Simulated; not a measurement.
# Single-point calculation of C₅F₃O₅SiW

C₅F₃O₅SiW, multiplicity 2, computed with UKS PBE0-D4/def2-SVP.

The geometry comes from this level: r2SCAN-D4/def2-SVP.

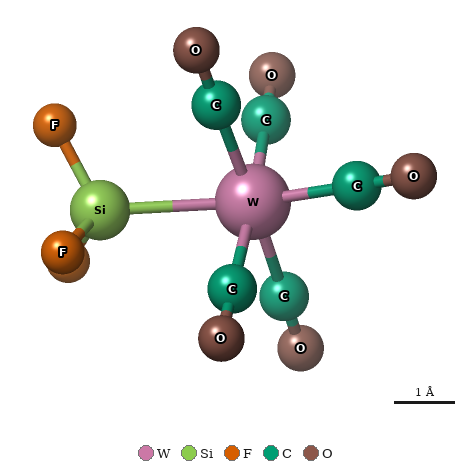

The structure as given in the input (ball-and-stick view, seen on its broad side). Sticks mark near contacts. Bond lengths as drawn: C–O 1.15 Å, C–W 2.04 to 2.09 Å, F–Si 1.62 Å and Si–W 2.58 Å.

The input:
```yaml
crystal:
  periodic: [false, false, false]
  atoms:
    - {symbol: W, position_ang: [-0.165384, -0.199402, -0.510088]}
    - {symbol: Si, position_ang: [0.218421, 0.286476, 1.990467]}
    - {symbol: F, position_ang: [-0.694858, 1.477655, 2.599968]}
    - {symbol: F, position_ang: [1.733332, 0.689914, 2.390706]}
    - {symbol: F, position_ang: [-0.137723, -1.026091, 2.874161]}
    - {symbol: C, position_ang: [0.252864, 0.247093, -2.453278]}
    - {symbol: O, position_ang: [0.520256, 0.538108, -3.533262]}
    - {symbol: C, position_ang: [1.889036, -0.359245, -0.326450]}
    - {symbol: O, position_ang: [3.024920, -0.482786, -0.227233]}
    - {symbol: C, position_ang: [-2.252014, -0.158173, -0.533099]}
    - {symbol: O, position_ang: [-3.398281, -0.140560, -0.526256]}
    - {symbol: C, position_ang: [-0.300924, 1.858157, -0.322800]}
    - {symbol: O, position_ang: [-0.411664, 2.995420, -0.223855]}
    - {symbol: C, position_ang: [-0.143895, -2.290590, -0.584702]}
    - {symbol: O, position_ang: [-0.134085, -3.435977, -0.614269]}
basis:
  gaussian: {orbitals: def2-SVP, initial_orbitals: start.molden}
magnetization: {spin_polarized: true, initial_magnetization: 1}
hamiltonian: {xc: pbe0, dispersion: d4}
scf: {omitted_lower_state_checks: [starts]}
output: {orbitals: {seedname: orbitals}}
```

Hardware: 4 threads of Intel Xeon @ 2.50GHz, 180 GiB of memory available, shared host.

Run as:
```bash
dft run in.yaml --threads 4 --pin off --events-out ev --progress --plain --max-ram 9574MiB
```

What the program printed:
```
Functional definition: PBE0
  name "PBE0"
  cite "Adamo & Barone, J. Chem. Phys. 110, 6158 (1999) doi:10.1063/1.478522"
  cite "Perdew, Burke & Ernzerhof, Phys. Rev. Lett. 77, 3865 (1996) doi:10.1103/PhysRevLett.77.3865"
  parent pbe
  parameter a = 0.25
  parameter kappa = 0.804
  parameter beta = 0.06672455060314922
  exchange = (1 - a)*pbe_x(kappa = kappa, mu = beta*pi^2/3) + a*exact_x
  correlation = pbe_c(beta = beta)
these checks for a lower state are left out or cut short: starts
2229 factors; integrals over basis functions are off by at most 1.1e-3 eV
mean field evaluation 1: about -33231.3824 eV, gradient 4.3e0 eV
mean field evaluation 2: about -33231.4857 eV, gradient 1.5e-1 eV
mean field evaluation 4: about -33232.0525 eV, gradient 7.3e-3 eV
mean field evaluation 8: about -33232.0526 eV, gradient 7.1e-5 eV
mean field -33232.05255985 eV, -1221.2554060804 hartree, gradient 3.7e-5 eV, S^2 0.757781; 0 other end points of the search recorded, 0 dependent functions left out
reference -33232.05260704 eV, -1221.2554078146 hartree; 63, 62 occupied and 169, 170 virtual orbitals, 2229 factors
Total energy: -33232.65654251 eV, -1221.2776020337 hartree
Checks for a lower state left out: starts
```

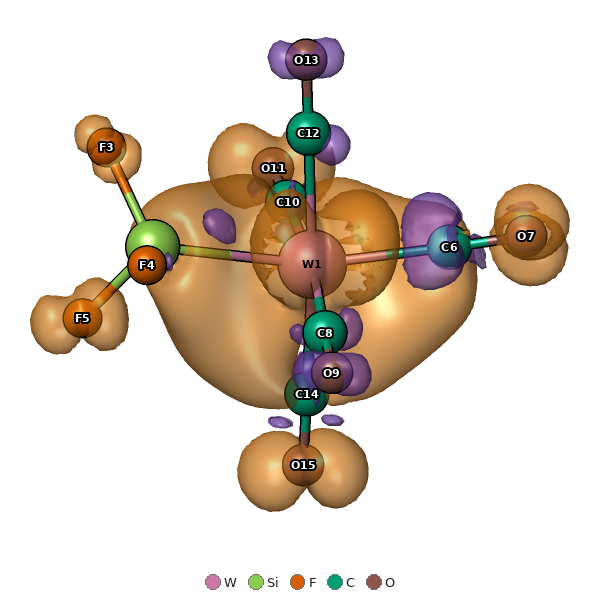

Isosurfaces of the spin density (α minus β) at +0.008 (orange) and −0.008 e/Å³ (purple), seen at a tilt. The unpaired spin (1 electron) lies mostly on W1 (about 0.5), Si2 (about 0.1), C14 (about 0.1) and C10 (about 0.1), in electrons by Hirshfeld's partition.

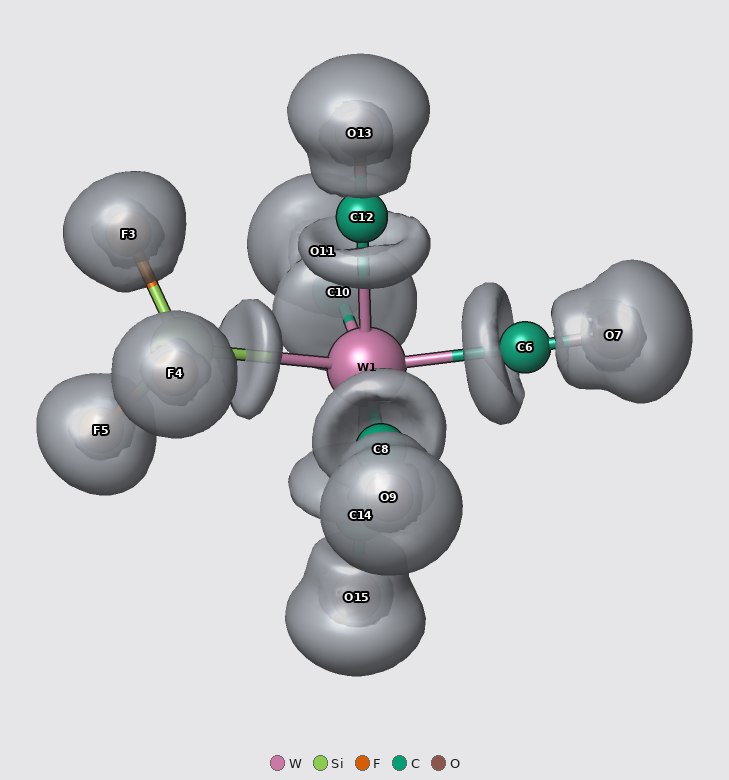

Isosurface of the ELF at 0.75 (grey), seen at a tilt. Core shells and regions of very low density are left out. Values along some short contacts: C–O (1.15 Å): the ELF peaks at about 0.90 between the atoms; a multiple bond by its length, whose ELF region spreads away from the axis. Si–F (1.62 Å): the ELF peaks at about 0.85 between the atoms.

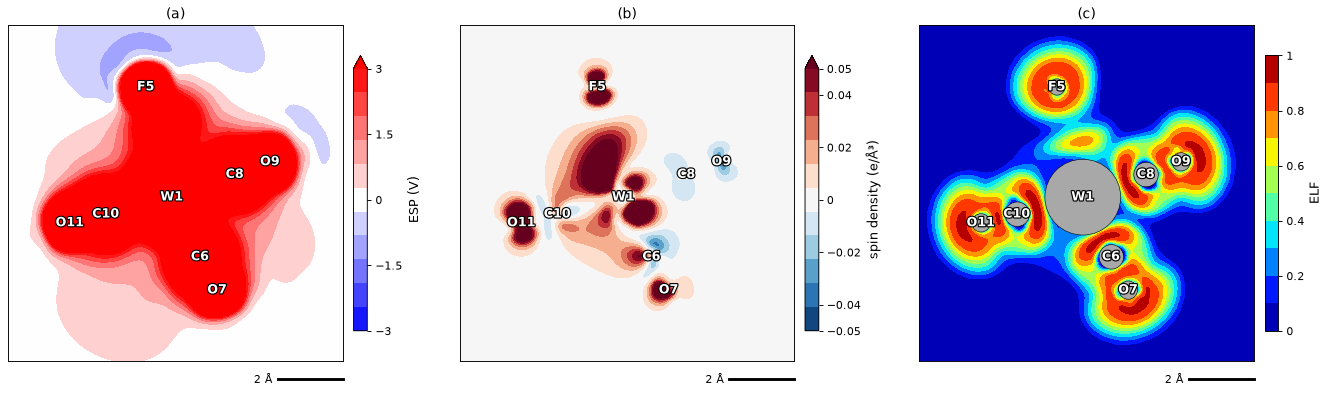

(a) electrostatic potential; (b) spin density (α minus β); (c) ELF on the plane of atoms C6, W1 and C8. Grey discs, where drawn, cover atomic cores. Atoms in the plane: W, F, C and O. C–O (1.15 Å): the ELF peaks at about 0.85 between the atoms (a multiple bond by its length, whose ELF region spreads away from the axis). C–W (2.04 Å): the ELF peaks at about 0.95 in the valence shell of C, 0.6 Å from its nucleus, and is about 0.25 at the midpoint. C–W (2.09 Å): the ELF peaks at about 0.95 in the valence shell of C, 0.6 Å from its nucleus, and is about 0.20 at the midpoint. The unpaired spin (1 electron) lies mostly on W1 (about 0.5), Si2 (about 0.1), C14 (about 0.1) and C10 (about 0.1), in electrons by Hirshfeld's partition.

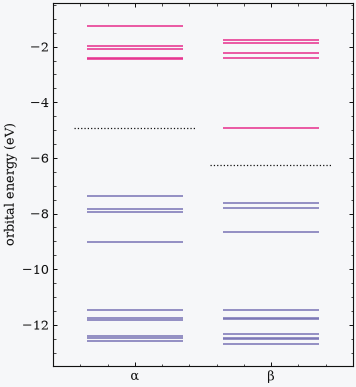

Orbital energies near the frontier for α and β spins; the dotted line parts filled from empty levels, and levels within 0.02 eV of each other stand side by side. α: highest filled −7.37 eV, lowest empty −2.45 eV, 4.92 eV apart; β: highest filled −7.61 eV, lowest empty −4.92 eV, 2.69 eV apart.

Key numbers:

```tsv
quantity	value
outcome	converged
total energy	−33232.6565 eV
mean-field energy	−33232.0526 eV
dispersion energy	−0.6039 eV
⟨S²⟩	0.758
SCF solution under orbital rotations	stable
HOMO (either spin)	−7.37 eV
LUMO (either spin)	−4.92 eV
wall time	28 s (CPU time 1.7 min)
peak memory	1.2 GiB
```
